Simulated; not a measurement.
# Which transitions make the dielectric constant of CaS?

Oldhamite (CaS), space group Fm3̄m (No. 225), a = 5.686 Å. The run used PBE, for independent particles, on a mesh of 12 × 12 × 12 k-points, with Gaussian lines of 0.25 eV full width.

All transitions between bands add to the electrons' share of the dielectric constant, ε∞, each weighted by the inverse of its energy.

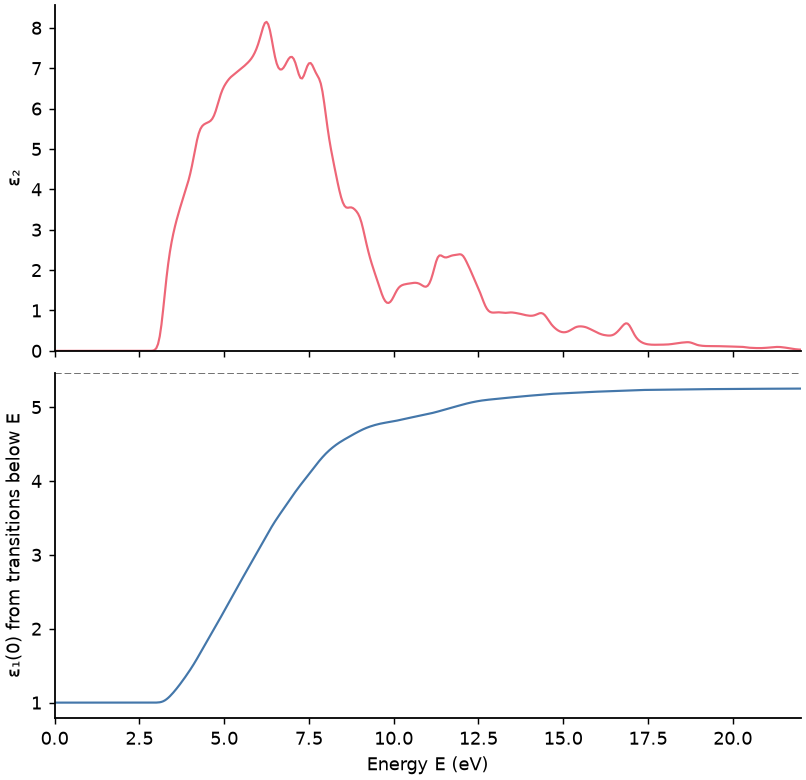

The lower curve adds up the transitions by ε₁(0) = 1 + (2/π) ∫ ε₂(E)/E dE, from zero to the energy on the axis. The dashed line marks where the run's own curve of ε₁ starts, 5.46. Half of what exceeds 1 is reached at 6.2 eV; transitions above 8 eV add 1.09. The integral ends at 5.25, so a small part comes from transitions beyond the plot. Weighted with E instead of 1/E, the same integral counts electrons: up to 22 eV it comes to 7.2 electrons for each CaS.

Without local fields ε∞ as a rule comes out larger than with them. Excitons are missing, so measured absorption is stronger near its onset. PBE as a rule gives too small a gap, and with it too large a dielectric constant.

Unless a measurement is named, the values are calculated.

Run time: 5.2 s on 4 threads of Arm Neoverse V2, shared host (SCF and optical response, PBE, CaS, 2 atoms, k-mesh 7×7×7, cutoff 420 eV, dense mesh 12×12×12).
